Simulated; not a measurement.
# TiGe3O: what a guessed cell relaxes into

Aim: relax a trial structure of TiGe3O and see where it ends.

Computed with an electronic-structure code (DFT PBE, scalar-relativistic, plane waves, PAW, unless a step's input says otherwise).

## 1. The system as given

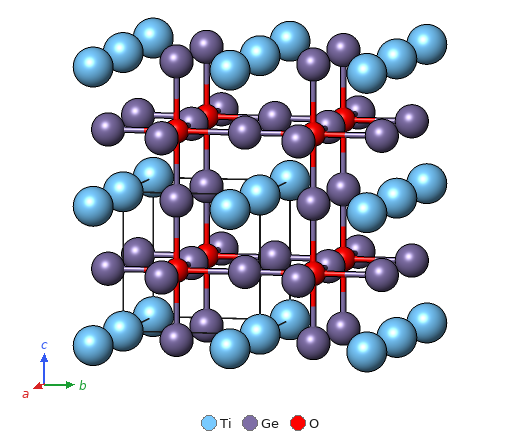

Start, viewed slightly off an axis; titanium blue, germanium purple, oxygen red. 2×2×2 cells are drawn. Atoms on the faces are drawn again on the opposite ones.

As a file:

```cif
data_structure
_symmetry_space_group_name_H-M 'P 1'
_symmetry_Int_Tables_number 1
_cell_length_a 4.3577
_cell_length_b 4.3577
_cell_length_c 4.3577
_cell_angle_alpha 90.000
_cell_angle_beta 90.000
_cell_angle_gamma 90.000
_cell_volume 82.75
loop_
_atom_site_label
_atom_site_type_symbol
_atom_site_fract_x
_atom_site_fract_y
_atom_site_fract_z
_atom_site_occupancy
Ti1 Ti 0.00000 0.00000 0.00000 1
Ge1 Ge 0.00000 0.50000 0.50000 1
Ge2 Ge 0.50000 0.00000 0.50000 1
Ge3 Ge 0.50000 0.50000 0.00000 1
O1 O 0.50000 0.50000 0.50000 1
```

A structure generator made this guess: species swapped into a database cell of Ca3SbN (Pm-3m, No. 221), with Ge on the Ca sites, Ti on the Sb sites and O on the N sites. Its size is a rough estimate.

## 2. A first look at the guess

Input file input.yaml:

```yaml
crystal:
  lattice:
    - [4.35765064, 0.0, 0.0]
    - [0.0, 4.35765064, 0.0]
    - [0.0, 0.0, 4.35765064]
  atoms:
    - { symbol: Ti, position: [0.0, 0.0, 0.0], spin: 1.0 }
    - { symbol: Ge, position: [0.0, 0.5, 0.5] }
    - { symbol: Ge, position: [0.5, 0.0, 0.5] }
    - { symbol: Ge, position: [0.5, 0.5, 0.0] }
    - { symbol: O, position: [0.5, 0.5, 0.5] }
basis:
  ecutwfc: 420
kpoints:
  mp_grid: { grid: [4, 4, 4] }
hamiltonian:
  xc: pbe
scf:
  occupations: { method: gaussian, width: 0.1 }
  lower_state_search: "off"
output:
  forces: true
  stress: true
  eigenvalues: true
  populations: true
magnetization:
  spin_polarized: true
```

Run with:

```bash
dft run input.yaml --threads 1 --pin off --max-ram 2048MiB --backend cpu --events-out ev --progress --plain --runs-dir out
```

Standard output:

```text
Warning: RAYON_NUM_THREADS=1 ignored (pool sized by the plan → 1); use --threads N
Engine: dft, aarch64-unknown-linux-gnu
Pseudopotentials: kind: paw
Pseudopotential: Ti, paw, valence charge 12, recommended cutoff 420 eV (normal), Ti.paw
Pseudopotential: Ge, paw, valence charge 14, recommended cutoff 420 eV (normal), Ge.paw
Pseudopotential: O, paw, valence charge 6, recommended cutoff 420 eV (normal), O.paw
Functional definition: PBE
  parameter kappa = 0.804
  parameter beta = 0.06672455060314922
  exchange = pbe_x(kappa = kappa, mu = beta*pi^2/3)
  correlation = pbe_c(beta = beta)
Crystal: 5 atoms, lattice volume = 82.748 Å³
Basis set: ecut = 420 eV, 1647 PW (Γ), exchange–correlation on 60×60×60 points (8 copies of the dense FFT grid, shifted against one another)
Bands: 37, of which v1, the nominal top of the filled ones, is band 30 counted from 1 (29 counted from 0)
Symmetry: 48 space group operations
Space group: Pm-3m (ITA 221), of the structure as read, at distance tolerance 4.4e-5 Å
Magnetic group: BNS 221.92 (UNI 1594), of the structure as read, at distance tolerance 4.4e-5 Å
k-points: 10 of 64
Non-local potential: Ti, projectors of the file, l = 0: 3, l = 1: 2, l = 2: 3, l = 3: 1
Non-local potential: Ge, projectors of the file, l = 0: 2, l = 1: 2, l = 2: 3, l = 3: 1
Non-local potential: O, projectors of the file, l = 0: 2, l = 1: 2, l = 2: 1
PAW form: soft (Blöchl's): semilocal exchange-correlation on the pseudo side does not see the compensation charge
PAW one-centre angular grid: Ti, 590 points (default); XC on 64 Gauss nodes
PAW one-centre angular grid: Ge, 590 points (default); XC on 64 Gauss nodes
PAW one-centre angular grid: O, 110 points (default); XC on 64 Gauss nodes
Initial density: superposition of atomic densities (chi_scale 0.1, normalization cell, long waves kept (reshape's long-wave potential 0.05 eV rms))
Starting moments: Σ|m| = 1 μB on 1 of 5 sites
Initial wavefunctions: pseudopotential atomic-orbital guess
Functional: x = pbe(κ = 0.804, μ = 0.2195149727645171), c = pbe(β = 0.06672455060314922)
SCF iter   1: F=—  HF=-15959.332763 eV  |F-HF|=—  |Δ(HF+E_count)|=         —  Δρ=1.71e-1 (↑1.71e-1 ↓1.56e-1)  dr2=1.77e2  dr2_m=6.45e-2  M=1.152 μB ∫|m|=1.389 μB  β_m=1.00  ethr=3.10e-3  ⟨swp⟩=5.9  Hψ=2529  notcnv=0
preconditioner: auto → Kerker (q_TF=auto, 2.586 Å⁻¹)  [metal: Δε(μ)=0.027 eV  Ē_g=17.244 eV  σ=0.100 eV  W_gap=0.15  n_scr=26 (ndim 8)  ℏωp=29.4 eV  f_vac=0.000  D(μ)=5.90/eV (n_scr^D=80)]
spin=Collinear: Kerker preconditioning applied to the charge; magnetization (m = ρ↑ − ρ↓) channel mixes plain (no charge-response kernel on spin).
SCF iter   2: F=—  HF=-15953.168253 eV  |F-HF|=—  |Δ(HF+E_count)|=    6.16e0  Δρ=9.07e-2 (↑9.07e-2 ↓4.73e-2)  dr2=1.66e1  dr2_m=5.14e-1  M=0.069 μB ∫|m|=0.233 μB  β_m=0.30  ethr=3.10e-3  ⟨swp⟩=3.9  Hψ=1804  notcnv=0  defer=26
SCF iter   3: F=—  HF=-15950.824519 eV  |F-HF|=—  |Δ(HF+E_count)|=    2.34e0  Δρ=5.24e-2 (↑5.24e-2 ↓2.46e-2)  dr2=4.81e0  dr2_m=2.15e-1  M=0.107 μB ∫|m|=0.292 μB  β_m=0.30  ethr=3.10e-3  ⟨swp⟩=3.2  Hψ=1667  notcnv=0  defer=26
SCF iter   4: F=—  HF=-15953.459738 eV  |F-HF|=—  |Δ(HF+E_count)|=    2.64e0  Δρ=1.18e-1 (↑1.18e-1 ↓8.24e-2)  dr2=5.75e1  dr2_m=3.05e-1  M=1.114 μB ∫|m|=1.347 μB  β_m=1.00  ethr=3.10e-3  ⟨swp⟩=3.6  Hψ=1857  notcnv=0  defer=30
SCF iter   5: F=—  HF=-15949.958960 eV  |F-HF|=—  |Δ(HF+E_count)|=    3.50e0  Δρ=2.37e-2 (↑9.69e-3 ↓2.37e-2)  dr2=1.35e0  dr2_m=9.39e-2  M=0.558 μB ∫|m|=0.854 μB  β_m=0.30  ethr=3.10e-3  ⟨swp⟩=3.1  Hψ=1639  notcnv=0  defer=27
SCF iter   6: F=—  HF=-15949.934613 eV  |F-HF|=—  |Δ(HF+E_count)|=   2.43e-2  Δρ=2.76e-2 (↑2.76e-2 ↓1.09e-2)  dr2=5.73e-1  dr2_m=2.61e-1  M=0.132 μB ∫|m|=0.440 μB  β_m=0.30  ethr=2.26e-3  ⟨swp⟩=2.2  Hψ=983  notcnv=0  defer=20
SCF iter   7: F=—  HF=-15950.051880 eV  |F-HF|=—  |Δ(HF+E_count)|=   1.17e-1  Δρ=2.90e-2 (↑2.90e-2 ↓6.14e-3)  dr2=1.21e0  dr2_m=1.76e-1  M=0.062 μB ∫|m|=0.339 μB  β_m=0.30  ethr=9.56e-4  ⟨swp⟩=2.0  Hψ=857  notcnv=0  defer=22
SCF iter   8: F=—  HF=-15949.952755 eV  |F-HF|=—  |Δ(HF+E_count)|=   9.91e-2  Δρ=1.01e-2 (↑1.01e-2 ↓9.11e-3)  dr2=3.81e-2  dr2_m=6.34e-2  M=0.143 μB ∫|m|=0.373 μB  β_m=0.30  ethr=9.56e-4  ⟨swp⟩=2.4  Hψ=909  notcnv=0  defer=22
SCF iter   9: F=—  HF=-15949.962250 eV  |F-HF|=—  |Δ(HF+E_count)|=   9.50e-3  Δρ=8.01e-3 (↑6.32e-3 ↓8.01e-3)  dr2=1.55e-2  dr2_m=3.66e-2  M=0.136 μB ∫|m|=0.340 μB  β_m=0.30  ethr=6.36e-5  ⟨swp⟩=1.9  Hψ=870  notcnv=0  defer=20
Mixer restart at iter 9: flushing history
spin-set hold released at iteration 9 (site moments contracting): the magnetisation degrees of freedom join the quasi-Newton model from the next iteration; the mixer history was flushed
SCF iter  10: F=—  HF=-15949.968564 eV  |F-HF|=—  |Δ(HF+E_count)|=   6.31e-3  Δρ=6.25e-3 (↑6.25e-3 ↓5.82e-3)  dr2=3.41e-3  dr2_m=2.73e-2  M=0.099 μB ∫|m|=0.288 μB  β_m=0.65  ethr=2.59e-5  ⟨swp⟩=1.9  Hψ=866  notcnv=0  defer=19
SCF iter  11: F=—  HF=-15949.981893 eV  |F-HF|=—  |Δ(HF+E_count)|=   1.33e-2  Δρ=4.15e-3 (↑1.04e-3 ↓4.15e-3)  dr2=1.57e-2  dr2_m=4.46e-3  M=0.078 μB ∫|m|=0.198 μB  β_m=0.76  ethr=5.69e-6  ⟨swp⟩=2.1  Hψ=1442  notcnv=0  defer=19
SCF iter  12: F=—  HF=-15949.985422 eV  |F-HF|=—  |Δ(HF+E_count)|=   3.53e-3  Δρ=2.07e-3 (↑2.07e-3 ↓1.01e-3)  dr2=8.26e-3  dr2_m=4.80e-4  M=0.026 μB ∫|m|=0.081 μB  β_m=0.64  ethr=5.69e-6  ⟨swp⟩=2.4  Hψ=1493  notcnv=0  defer=19
SCF iter  13: F=—  HF=-15949.984709 eV  |F-HF|=—  |Δ(HF+E_count)|=   7.13e-4  Δρ=6.77e-4 (↑6.77e-4 ↓2.71e-4)  dr2=2.74e-4  dr2_m=1.64e-4  M=0.022 μB ∫|m|=0.060 μB  β_m=0.82  ethr=5.69e-6  ⟨swp⟩=2.0  Hψ=936  notcnv=0  defer=19
SCF iter  14: F=—  HF=-15949.985108 eV  |F-HF|=—  |Δ(HF+E_count)|=   3.98e-4  Δρ=2.28e-4 (↑1.57e-4 ↓2.28e-4)  dr2=1.12e-5  dr2_m=2.76e-5  M=0.010 μB ∫|m|=0.019 μB  β_m=0.89  ethr=4.57e-7  ⟨swp⟩=2.1  Hψ=1362  notcnv=0  defer=19
SCF iter  15: F=—  HF=-15949.985072 eV  |F-HF|=—  |Δ(HF+E_count)|=   3.56e-5  Δρ=8.57e-5 (↑4.14e-5 ↓8.57e-5)  dr2=1.23e-5  dr2_m=1.85e-6  M=0.003 μB ∫|m|=0.004 μB  β_m=0.89  ethr=1.87e-8  ⟨swp⟩=2.1  Hψ=1349  notcnv=0  defer=19
SCF iter  16: F=—  HF=-15949.985073 eV  |F-HF|=—  |Δ(HF+E_count)|=   1.18e-6  Δρ=2.57e-5 (↑2.57e-5 ↓2.46e-5)  dr2=3.11e-6  dr2_m=1.42e-7  M=0.000 μB ∫|m|=0.001 μB  β_m=0.86  ethr=1.87e-8  ⟨swp⟩=2.0  Hψ=1268  notcnv=0  defer=19
SCF iter  17: F=—  HF=-15949.985073 eV  |F-HF|=—  |Δ(HF+E_count)|=   5.75e-7  Δρ=1.31e-5 (↑5.05e-6 ↓1.31e-5)  dr2=2.11e-7  dr2_m=4.06e-8  M=-0.000 μB ∫|m|=0.001 μB  β_m=0.93  ethr=5.18e-9  ⟨swp⟩=2.0  Hψ=1228  notcnv=0  defer=19
iter 18 did not close the SCF: its close was put off for a magnetic moment that had not settled (scf_convergence_deferred on its scf_iter line)
SCF iter  18: F=-15949.985073 eV  HF=-15949.985073 eV  |F-HF|=7.30e-9  |Δ(HF+E_count)|=   1.04e-8  Δρ=4.27e-6 (↑2.82e-6 ↓4.27e-6)  dr2=1.44e-8  dr2_m=8.83e-9  M=0.000 μB ∫|m|=0.000 μB  β_m=0.96  ethr=1.67e-10  ⟨swp⟩=7.2  Hψ=2613  notcnv=0
iter 19 did not close the SCF: its close was put off for a magnetic moment that had not settled (scf_convergence_deferred on its scf_iter line)
SCF iter  19: F=-15949.985073 eV  HF=-15949.985073 eV  |F-HF|=1.39e-8  |Δ(HF+E_count)|=   1.04e-8  Δρ=2.08e-6 (↑9.99e-7 ↓2.08e-6)  dr2=1.45e-8  dr2_m=2.44e-10  M=0.000 μB ∫|m|=0.000 μB  β_m=0.83  ethr=2.39e-11  ⟨swp⟩=1.5  Hψ=2183  notcnv=0
SCF iter  20: F=-15949.985073 eV  HF=-15949.985073 eV  |F-HF|=1.38e-9  |Δ(HF+E_count)|=   1.10e-9  Δρ=7.08e-7 (↑7.08e-7 ↓5.85e-7)  dr2=1.62e-9  dr2_m=5.37e-11  M=0.000 μB ∫|m|=0.000 μB  ethr=2.39e-11  ⟨swp⟩=1.6  Hψ=1716  notcnv=0
WARN: the starting moments were not kept: the SCF closed with an absolute magnetisation of 2.2e-5 μB, where they sum to 1 μB in size (1 site). That is at most 0.1 of that sum. Measured as dr2_m measures the in/out step, that magnetisation stands 7.4e-11 eV from none, at or under the dr2_threshold of 1.0e-7 eV: it is no larger than a step whose dr2_m would equal this threshold. The system may hold no moment; this SCF shows only that its start led to no more than that. To try another start: raise the starting moments (crystal.atoms[].spin, magnetization.per_species, magnetization.initial_magnetization, or on a non-collinear deck that types none of these the spinor_matrix: blocks that start its atoms; where the total moment is fixed, keep their sum and leave initial_magnetization as it is; typed ones take the place of any that the run laid by itself, positive ones on a crystal's lanthanoids without a Hubbard term where scf.initial_density.shell_occupations: [] is typed) or, if the notice of its spin-set hold's release reads "site moments contracting" or "site moments show no strong build", lengthen the hold (scf.mixing.spin_hold: { on: { confirm: 4 } }). Each may lead to a state that holds a moment. A second SCF, from the converged charge density, with the starting moments and any scf.initial_density.shell_occupations laid on it anew, would have followed, and was not run: the deck does not ask for one (magnetization.retry_lost_moments is false, the default). To let it run, set magnetization.retry_lost_moments: true and run the deck again, where that key's refused combinations let it; where memory then withholds it, that run's warning says so.
SCF 1 converged in 20 iterations: F = -15949.985073 eV  dr2 = 1.62e-9
SCF converged after 20 iterations
Magnetization: 0.0000 μB (30.0000 up, 30.0000 down)
Absolute magnetization: 0.0000 μB (∫|ρ↑−ρ↓|, with the PAW one-centre terms)
Spin contamination: 0.0000 ħ² per cell (⟨S²⟩ above its minimum at these occupations)
Per-site moments (μB) at R_I (Å): [(1.057541721576736e-5, 1.2710462810041832), (-8.520121440513378e-7, 0.8987654445000001), (-8.520121442213168e-7, 0.8987654445000001), (-8.520121441065167e-7, 0.8987654445000001), (-1.3850539751706925e-6, 0.8987654445000001)]
Free energy (F): -15949.985073 eV
Harris-Foulkes:  -15949.985073 eV  (|F-HF|=1.38e-9)
Internal energy: -15949.975743 eV  (E = F + TS)
E sigma→0 (E₀):  -15949.980408 eV
Entropy (-TS):   -0.009329 eV (-1.866 meV/atom)
Fermi energy:    11.238974 eV
--- Per-component energies (eV) ---
  E_band       = -519.876989
  E_kinetic    = 774.815952
  E_local      = -7745.039933  (includes V_loc(G=0)·N_el)
  E_nonlocal   = 1305.190184
  E_hartree    = 3340.834627
  E_xc         = -396.081536
  E_vxc        = -407.260855  (∫ρ·V_xc dr)
  E_paw        = -7256.736715  (= ΣΔE_a)
  E_vpaw       = -1129.256065  (= ΣTr[D̂ρ^β])
  E_aug_tail   = 0.003353  (compensation charges beyond the density's cutoff)
  E_ewald      = -5972.961676
  E_smearing   = -0.009329  (= −TS)
  E_closure    = 0.000000  (closes the sum)
  Σ components = -15949.985073   (vs F -15949.985073, Δ=0.00e0)
--- Forces (eV/Å), atoms counted from 1 ---
  atom   1  Ti    -0.00000000     0.00000000    -0.00000000
  atom   2  Ge     0.00000000     0.00000000     0.00000000
  atom   3  Ge    -0.00000000    -0.00000000     0.00000000
  atom   4  Ge     0.00000000     0.00000000     0.00000000
  atom   5  O      0.00000000     0.00000000    -0.00000000
  max |Σ_I F_I| component: 2.80e-29 eV/Å
--- Stress (GPa, compression-positive) ---
       -3.632712      -0.000000       0.000000
       -0.000000      -3.632712       0.000000
        0.000000       0.000000      -3.632712
  P = ⅓ Tr σ = -3.6327 GPa (-36.327 kbar)
--- Band table (eV; the first three rows and the last of 20) ---
  k-point 0 ↑: bands = ["-46.5798", "-22.8075", "-22.8075", "-22.8075", "-13.7452", "-13.5576", "-13.5576", "-13.5576", "-13.5136", "-13.5136", "-13.4494", "-13.4494", "-13.4494", "-13.4220", "-13.4220", "-13.4051", "-13.4051", "-13.4051", "-13.3608", "-8.5118", "1.4959", "4.1860", "4.1860", "4.1860", "5.1180", "5.1180", "11.0751", "11.0751", "11.0751", "11.3445", "11.3445", "11.3445", "11.7755", "11.7755", "13.5128", "13.5128", "13.5128"]
  k-point 1 ↑: bands = ["-46.5798", "-22.8099", "-22.8074", "-22.8074", "-13.7114", "-13.5568", "-13.5425", "-13.5425", "-13.5278", "-13.5133", "-13.4659", "-13.4659", "-13.4494", "-13.4209", "-13.4139", "-13.4059", "-13.4050", "-13.4050", "-13.3680", "-8.5023", "1.2147", "3.0281", "4.3068", "4.3068", "5.3736", "7.3703", "10.3317", "10.3466", "10.5620", "10.5620", "11.1128", "11.1128", "11.3868", "12.0289", "14.0277", "14.0277", "14.2882"]
  k-point 2 ↑: bands = ["-46.5797", "-22.8124", "-22.8074", "-22.8074", "-13.6693", "-13.5559", "-13.5500", "-13.5130", "-13.5050", "-13.5050", "-13.5049", "-13.5049", "-13.4494", "-13.4199", "-13.4067", "-13.4048", "-13.4048", "-13.4015", "-13.3796", "-8.4925", "0.8348", "2.8209", "4.4373", "4.4373", "5.7069", "8.3058", "9.3070", "10.2685", "10.2685", "10.6970", "10.6970", "10.9958", "11.4303", "12.5840", "14.4605", "14.5874", "14.6453"]
  k-point 9 ↓: bands = ["-46.5794", "-22.8110", "-22.8110", "-22.8110", "-13.5680", "-13.5680", "-13.5680", "-13.5033", "-13.5033", "-13.5033", "-13.5016", "-13.5016", "-13.5016", "-13.4347", "-13.3939", "-13.3939", "-13.3859", "-13.3859", "-13.3859", "-8.5070", "1.7413", "1.7413", "1.7413", "7.1632", "7.1632", "7.1632", "9.2891", "9.2891", "9.2891", "11.4925", "11.5849", "11.8949", "11.8949", "12.6126", "12.6126", "12.6126", "16.6588"]
--- Löwdin populations: 5 sites ---
  site symbol       q [e]    m [muB]
     0     Ti     11.2506     0.0000
     1     Ge     13.9522    -0.0000
     2     Ge     13.9522    -0.0000
     3     Ge     13.9522    -0.0000
     4      O      6.6770    -0.0000
  spilling = 0.003598 (of n_electrons = 60.000000)
```

It took 7.6 s on 1 thread of Arm Neoverse V2, shared host; peak memory 0.37 GiB.

Site by site:

```
atom  Löwdin electrons
 Ti1             11.25
 Ge2             13.95
 Ge3             13.95
 Ge4             13.95
  O5              6.68
```

The Löwdin counts miss 0.22 of the 60 electrons, which the atomic orbitals do not span, so they are no charges.

Read-out: pressure -3.6 GPa, largest force 0.00 eV/Å, gap on this mesh none (metal). The relaxation goes to the converged mesh at once.

[end of part 1 of 2]
